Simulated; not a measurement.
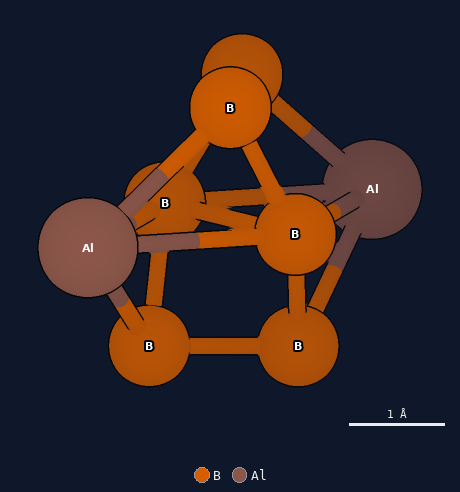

Fig. 1: The input geometry (ball-and-stick view, seen at a tilt). Sticks mark near contacts. Bond lengths as drawn: Al–B 2.18 to 2.44 Å and B–B 1.58 to 1.84 Å.

**Al2B6 (charge −1): geometry relaxation (part 1 of 2)**

Al2B6, charge −1, multiplicity 2, computed with UKS PBE0-D4/def2-SVPD.

The geometry: PBE0-D4/def2-SVP start.

The input
```yaml
crystal:
  periodic: [false, false, false]
  atoms:
    - {symbol: B, position_ang: [0.566574, -1.383119, 0.549405]}
    - {symbol: B, position_ang: [-1.450912, 0.655747, 0.018659]}
    - {symbol: B, position_ang: [-0.030416, 0.588086, 0.705306]}
    - {symbol: B, position_ang: [1.418878, -0.038849, 0.721429]}
    - {symbol: B, position_ang: [-0.534716, 0.765968, -1.289568]}
    - {symbol: B, position_ang: [0.030437, -0.587678, -0.704879]}
    - {symbol: Al, position_ang: [1.565574, 1.287279, -1.005869]}
    - {symbol: Al, position_ang: [-1.565418, -1.287444, 1.005496]}
basis:
  gaussian: {orbitals: def2-SVPD}
total_charge: -1
magnetization: {spin_polarized: true, initial_magnetization: 1}
hamiltonian: {xc: pbe0, dispersion: d4}
scf: {lower_state_search: "off"}
output: {orbitals: {seedname: orbitals}}
relax: {f_tol: 0.02, max_steps: 100}
```

Launched with:
```bash
dft run in.yaml --threads 4 --pin off --events-out ev --progress --plain --max-ram 4787MiB
```

Output
```
Functional definition: PBE0
  name "PBE0"
  cite "Adamo & Barone, J. Chem. Phys. 110, 6158 (1999) doi:10.1063/1.478522"
  cite "Perdew, Burke & Ernzerhof, Phys. Rev. Lett. 77, 3865 (1996) doi:10.1103/PhysRevLett.77.3865"
  parent pbe
  parameter a = 0.25
  parameter kappa = 0.804
  parameter beta = 0.06672455060314922
  exchange = (1 - a)*pbe_x(kappa = kappa, mu = beta*pi^2/3) + a*exact_x
  correlation = pbe_c(beta = beta)
these checks for a lower state are left out or cut short: stability, starts, cluster_reference, orbital_swaps, neighbouring_geometries, increment
1444 factors; their error is unknown
mean field evaluation 1: about -17219.6842 eV, gradient 3.3e1 eV
mean field evaluation 2: about -17176.8107 eV, gradient 8.1e1 eV
mean field evaluation 4: about -17227.7084 eV, gradient 2.4e0 eV
mean field evaluation 8: about -17227.7732 eV, gradient 1.6e-1 eV
mean field evaluation 16: about -17227.9372 eV, gradient 2.0e0 eV
mean field -17228.11997517 eV, -633.1217314483 hartree, gradient 8.6e-6 eV, S^2 0.759815; 0 other end points of the search recorded, 0 dependent functions left out
the calculation of the forces begins
reference -17228.12000838 eV, -633.1217326686 hartree; 29, 28 occupied and 139, 140 virtual orbitals, 1444 factors
relax step   1: F+E_penalty+E_count = -17228.46401793 eV  Δ(F+E_penalty+E_count) = +0.000e0 eV  max|allowed force component| = 1.230e0 eV/Å  Δτ_max = 0.0000 Å  (74 SCF iters, accepted)
these checks for a lower state are left out or cut short: stability, starts, cluster_reference, orbital_swaps, neighbouring_geometries, increment
1444 factors; their error is unknown
mean field evaluation 32: about -17228.3016 eV, gradient 1.9e-6 eV
mean field -17228.30158465 eV, -633.1284054736 hartree, gradient 1.9e-6 eV, S^2 0.759803; 0 other end points of the search recorded, 0 dependent functions left out
[... from here on the field's lines of each further geometry are left out, up to the last ...]
relax step   2: F+E_penalty+E_count = -17228.64553435 eV  Δ(F+E_penalty+E_count) = -1.815e-1 eV  max|allowed force component| = 5.612e-1 eV/Å  Δτ_max = 0.0525 Å  (32 SCF iters, accepted)
relax step   3: F+E_penalty+E_count = -17228.72482793 eV  Δ(F+E_penalty+E_count) = -7.929e-2 eV  max|allowed force component| = 1.997e-1 eV/Å  Δτ_max = 0.0729 Å  (32 SCF iters, accepted)
relax step   4: F+E_penalty+E_count = -17228.73206930 eV  Δ(F+E_penalty+E_count) = -7.241e-3 eV  max|allowed force component| = 5.170e-2 eV/Å  Δτ_max = 0.0222 Å  (30 SCF iters, accepted)
relax step   5: F+E_penalty+E_count = -17228.73231880 eV  Δ(F+E_penalty+E_count) = -2.495e-4 eV  max|allowed force component| = 1.757e-2 eV/Å  Δτ_max = 0.0026 Å  (32 SCF iters, accepted)
relax step   6: F+E_penalty+E_count = -17228.73273256 eV  Δ(F+E_penalty+E_count) = -4.138e-4 eV  max|allowed force component| = 4.453e-2 eV/Å  Δτ_max = 0.0056 Å  (31 SCF iters, accepted)
relax step   7: F+E_penalty+E_count = -17228.75606783 eV  Δ(F+E_penalty+E_count) = -2.334e-2 eV  max|allowed force component| = 3.337e-1 eV/Å  Δτ_max = 0.0477 Å  (37 SCF iters, accepted)
relax step   8: F+E_penalty+E_count = -17228.79597431 eV  Δ(F+E_penalty+E_count) = -3.991e-2 eV  max|allowed force component| = 4.359e-1 eV/Å  Δτ_max = 0.0423 Å  (34 SCF iters, accepted)
relax step   9: F+E_penalty+E_count = -17228.87238409 eV  Δ(F+E_penalty+E_count) = -7.641e-2 eV  max|allowed force component| = 8.783e-1 eV/Å  Δτ_max = 0.1949 Å  (38 SCF iters, accepted)
relax step  10: F+E_penalty+E_count = -17228.92272840 eV  Δ(F+E_penalty+E_count) = -5.034e-2 eV  max|allowed force component| = 1.954e-1 eV/Å  Δτ_max = 0.0578 Å  (34 SCF iters, accepted)
relax step  11: F+E_penalty+E_count = -17228.94884425 eV  Δ(F+E_penalty+E_count) = -2.612e-2 eV  max|allowed force component| = 1.285e-1 eV/Å  Δτ_max = 0.0739 Å  (32 SCF iters, accepted)
relax step  12: F+E_penalty+E_count = -17228.96143442 eV  Δ(F+E_penalty+E_count) = -1.259e-2 eV  max|allowed force component| = 3.671e-1 eV/Å  Δτ_max = 0.0815 Å  (35 SCF iters, accepted)
relax step  13: F+E_penalty+E_count = -17228.97072077 eV  Δ(F+E_penalty+E_count) = -9.286e-3 eV  max|allowed force component| = 1.762e-1 eV/Å  Δτ_max = 0.0497 Å  (34 SCF iters, accepted)
relax step  14: F+E_penalty+E_count = -17228.97705230 eV  Δ(F+E_penalty+E_count) = -6.332e-3 eV  max|allowed force component| = 9.461e-2 eV/Å  Δτ_max = 0.0437 Å  (29 SCF iters, accepted)
relax step  15: F+E_penalty+E_count = -17228.98181469 eV  Δ(F+E_penalty+E_count) = -4.762e-3 eV  max|allowed force component| = 2.446e-1 eV/Å  Δτ_max = 0.0742 Å  (35 SCF iters, accepted)
relax step  16: F+E_penalty+E_count = -17228.98633185 eV  Δ(F+E_penalty+E_count) = -4.517e-3 eV  max|allowed force component| = 1.418e-1 eV/Å  Δτ_max = 0.0620 Å  (38 SCF iters, accepted)
relax step  17: F+E_penalty+E_count = -17228.98932206 eV  Δ(F+E_penalty+E_count) = -2.990e-3 eV  max|allowed force component| = 2.017e-1 eV/Å  Δτ_max = 0.0347 Å  (32 SCF iters, accepted)
relax step  18: F+E_penalty+E_count = -17228.98970561 eV  Δ(F+E_penalty+E_count) = -3.835e-4 eV  max|allowed force component| = 1.933e-1 eV/Å  Δτ_max = 0.0601 Å  (36 SCF iters, accepted)
relax step  19: F+E_penalty+E_count = -17228.99083968 eV  Δ(F+E_penalty+E_count) = -1.134e-3 eV  max|allowed force component| = 1.929e-1 eV/Å  Δτ_max = 0.0223 Å  (36 SCF iters, accepted)
relax step  20: F+E_penalty+E_count = -17228.99263214 eV  Δ(F+E_penalty+E_count) = -1.792e-3 eV  max|allowed force component| = 2.267e-2 eV/Å  Δτ_max = 0.0085 Å  (33 SCF iters, accepted)
the calculation of the forces begins
reference -17228.64831727 eV, -633.1411476626 hartree; 29, 28 occupied and 139, 140 virtual orbitals, 1444 factors
relax step  21: F+E_penalty+E_count = -17228.99259507 eV  Δ(F+E_penalty+E_count) = +3.707e-5 eV  max|allowed force component| = 3.050e-2 eV/Å  Δτ_max = 0.0061 Å  (36 SCF iters, rejected (line search))
these checks for a lower state are left out or cut short: stability, starts, cluster_reference, orbital_swaps, neighbouring_geometries, increment
1444 factors; their error is unknown
mean field -17228.64838336 eV, -633.1411500912 hartree, gradient 3.2e-6 eV, S^2 0.778481; 0 other end points of the search recorded, 0 dependent functions left out
the calculation of the forces begins
reference -17228.64841562 eV, -633.1411512765 hartree; 29, 28 occupied and 139, 140 virtual orbitals, 1444 factors
relax step  22: F+E_penalty+E_count = -17228.99270435 eV  Δ(F+E_penalty+E_count) = -7.221e-5 eV  max|allowed force component| = 9.244e-4 eV/Å  Δτ_max = 0.0023 Å  (27 SCF iters, accepted)
```

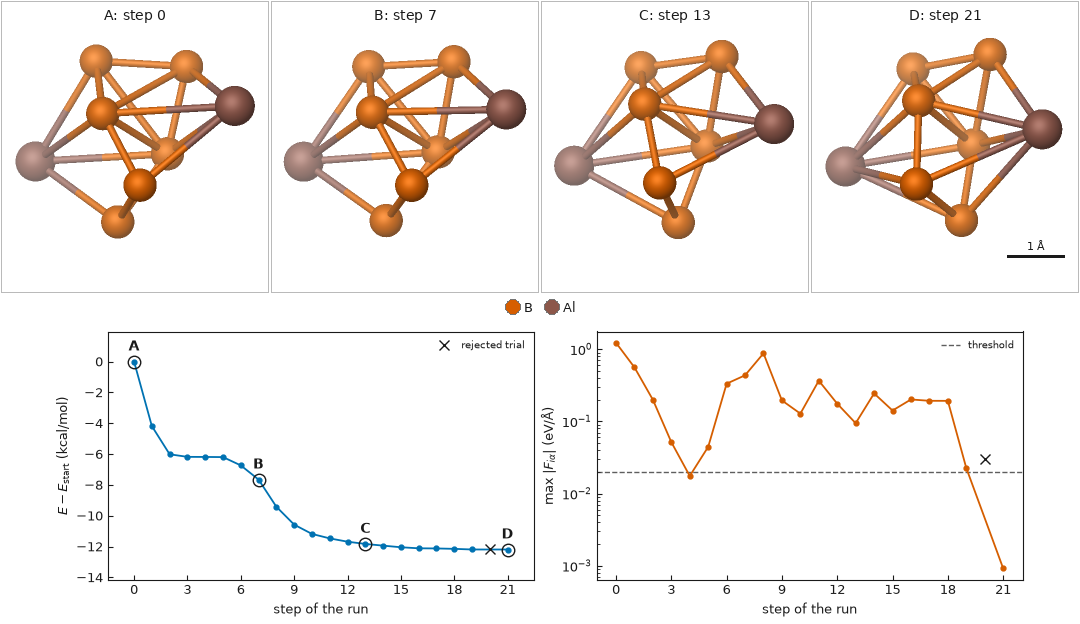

Fig. 2: Frames of the relaxation (ball-and-stick view, seen at a tilt) above the curves, on which the letters mark them (the first geometry is step 0 here and step 1 in the log).

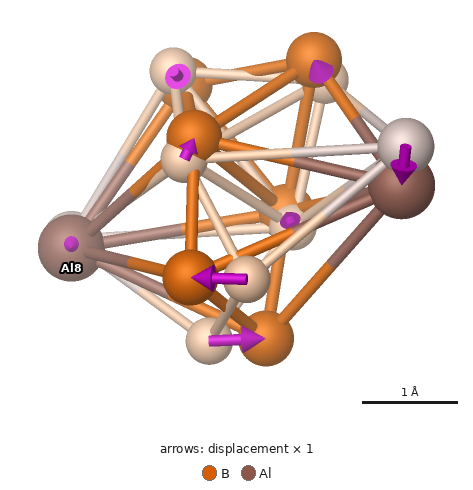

Fig. 3: Start (faint) and end (solid) with the displacements as pink arrows, at true length (ball-and-stick view, seen at a tilt). The two geometries are laid on each other by the best rigid fit. After 21 geometry steps the energy has fallen by 12.2 kcal/mol. Largest force component: 1.2 eV/Å at the start, 0.00092 eV/Å at the end. The line search rejected the trial step at point 20 (counted from 0) and went back. The largest moves after the best rigid fit, 0.61 Å, are those of B1 and B4. Largest moves by element: B 0.61 Å, Al 0.47 Å. Among the contacts that change: B1–Al7 3.248 → 2.424 Å, B4–Al8 3.247 → 2.427 Å, B3–B5 2.065 → 1.728 Å, B2–B6 2.065 → 1.727 Å. Among the angles that change: B4–B1–Al8 117.4° → 71.3°, B1–B6–Al7 105.7° → 75.0°, B4–B3–B5 105.6° → 129.6°. (Atoms are counted from 1 in the order of the input.)

```
Total energy: -17228.99273661 eV, -633.1538048396 hartree
Atom 0 at     0.924634    -1.252919     0.078854 Å, force     0.000798    -0.000873    -0.000290 eV/Å
Atom 1 at    -1.570868     0.355554    -0.221013 Å, force    -0.000549    -0.000167     0.000159 eV/Å
Atom 2 at    -0.093761     0.784458     0.564675 Å, force    -0.000085     0.000303    -0.000080 eV/Å
Atom 3 at     1.025601    -0.140666     1.171520 Å, force     0.000453    -0.000035     0.000806 eV/Å
Atom 4 at    -0.475537     1.110012    -1.088538 Å, force    -0.000280     0.000403    -0.000380 eV/Å
Atom 5 at    -0.214141    -0.565976    -0.763374 Å, force    -0.000297    -0.000060    -0.000007 eV/Å
Atom 6 at     1.602070     0.819510    -0.979474 Å, force     0.000884     0.000566    -0.000556 eV/Å
Atom 7 at    -1.197997    -1.109983     1.237330 Å, force    -0.000924    -0.000136     0.000350 eV/Å
Dipole moment:     0.169020    -0.122301     0.105979 e Å
Checks for a lower state left out: stability, starts, cluster_reference, orbital_swaps, neighbouring_geometries, increment
```

Trajectory as extended XYZ (Å, eV, eV/Å), 22 frames, from step=1 to step=22
```
8
Properties=species:S:1:pos:R:3:forces:R:3 step=1 energy=-17228.46402
B     0.5666   -1.3831    0.5494    0.0773  -0.0903   1.2304
B    -1.4509    0.6557    0.0187   -0.8296  -0.5327  -0.7443
B    -0.0304    0.5881    0.7053   -0.0104   0.1946   0.2325
B     1.4189   -0.0388    0.7214    0.8870  -0.6008  -0.6115
B    -0.5347    0.7660   -1.2896   -0.1321   1.2236   0.1280
B     0.0304   -0.5877   -0.7049    0.0095  -0.1943  -0.2353
Al    1.5656    1.2873   -1.0059   -0.3315  -0.2725   0.2115
Al   -1.5654   -1.2874    1.0055    0.3299   0.2723  -0.2112
8
Properties=species:S:1:pos:R:3:forces:R:3 step=2 energy=-17228.64553
B     0.5529   -1.3758    0.5992   -0.0496   0.1289   0.5612
B    -1.4753    0.6170   -0.0069   -0.2423  -0.3748  -0.3747
B    -0.0303    0.5838    0.7002   -0.0051   0.1077   0.1273
B     1.4460   -0.0558    0.6803    0.2750  -0.2899  -0.4163
B    -0.5238    0.8145   -1.2727    0.0201   0.5351   0.2323
B     0.0302   -0.5834   -0.6999    0.0042  -0.1077  -0.1291
Al    1.5603    1.2828   -1.0025   -0.2521  -0.2073   0.1595
Al   -1.5601   -1.2831    1.0023    0.2500   0.2081  -0.1601
8
Properties=species:S:1:pos:R:3:forces:R:3 step=3 energy=-17228.72483
B     0.5211   -1.3495    0.6570    0.1922   0.0675   0.0367
B    -1.4894    0.5519   -0.0362    0.0253   0.1030  -0.1861
B    -0.0306    0.5835    0.6997    0.0010   0.0134   0.0104
B     1.4636   -0.0719    0.6133   -0.0172  -0.1923   0.0754
B    -0.4953    0.8694   -1.2342   -0.1997   0.0215   0.0748
B     0.0301   -0.5829   -0.6998   -0.0034  -0.0123  -0.0122
Al    1.5341    1.2606   -0.9860    0.1711   0.1382  -0.1105
Al   -1.5337   -1.2611    0.9860   -0.1694  -0.1390   0.1114
8
Properties=species:S:1:pos:R:3:forces:R:3 step=4 energy=-17228.73207
B     0.5251   -1.3487    0.6612    0.0086   0.0486  -0.0244
B    -1.4918    0.5518   -0.0423    0.0487  -0.0144  -0.0200
B    -0.0307    0.5826    0.6983    0.0019   0.0001  -0.0059
B     1.4660   -0.0772    0.6133   -0.0517  -0.0173  -0.0031
B    -0.4995    0.8741   -1.2322   -0.0004  -0.0201   0.0510
B     0.0298   -0.5817   -0.6987   -0.0041   0.0010   0.0040
Al    1.5497    1.2727   -0.9960   -0.0058  -0.0055  -0.0015
Al   -1.5488   -1.2736    0.9964    0.0028   0.0076  -0.0002
8
Properties=species:S:1:pos:R:3:forces:R:3 step=5 energy=-17228.73232
B     0.5248   -1.3473    0.6602    0.0040   0.0016  -0.0148
B    -1.4908    0.5496   -0.0433    0.0033  -0.0176  -0.0039
B    -0.0312    0.5828    0.6985    0.0037   0.0039  -0.0061
B     1.4644   -0.0772    0.6130   -0.0105   0.0035   0.0106
B    -0.4984    0.8748   -1.2300    0.0106   0.0076   0.0130
B     0.0297   -0.5816   -0.6992   -0.0070  -0.0020   0.0038
Al    1.5502    1.2721   -0.9965   -0.0015  -0.0030  -0.0072
Al   -1.5486   -1.2733    0.9973   -0.0027   0.0060   0.0046
```

Time and hardware: the PBE0-D4/def2-SVPD relaxation behind this (8 atoms in its input) took 39 s (wall time) on 4 threads of AMD EPYC 9R45. The host was shared with other jobs. The program was a development build.
